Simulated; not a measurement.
# Magnetic order in a calculation of TiCl₃

TiCl₃, trigonal, space group P3̄1m (No. 162). Collinear spins, PBEsol+U. Red arrows stand for moments up, blue ones for moments down; the arrows' direction in space is only a way to draw them. Other atoms are drawn small. Thin lines mark a cell that repeats in the calculation.

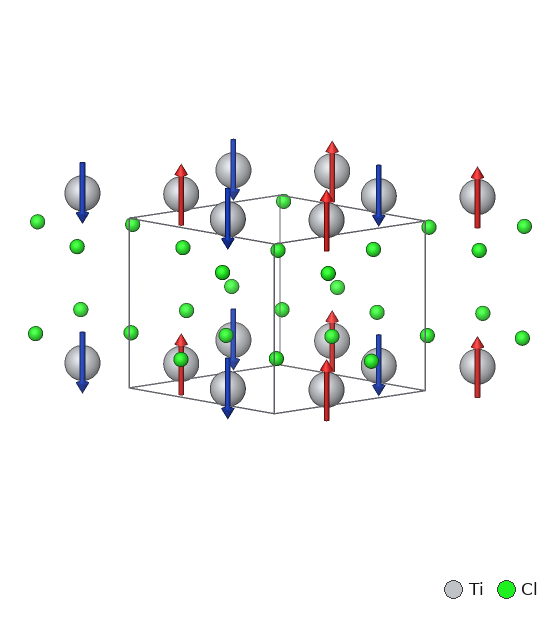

The Ti atoms carry 0.81 μB each, as the program attributes them to the atoms. Counted once each, as many moments point up as down, so the order is antiferromagnetic; the picture shows some atoms more than once. Seen from any one Ti atom, all three Ti at 3.54 Å are antiparallel; all six Ti at 6.14 Å are parallel; both Ti at 6.35 Å are parallel. Whether this order is the lowest in energy takes runs of other orders to tell.

Run time: 15 s on 4 threads of Arm Neoverse V1, shared host (SCF, PBEsol+U, spin-polarised, TiCl3, 8 atoms, k-mesh 6×6×4, cutoff 420 eV).
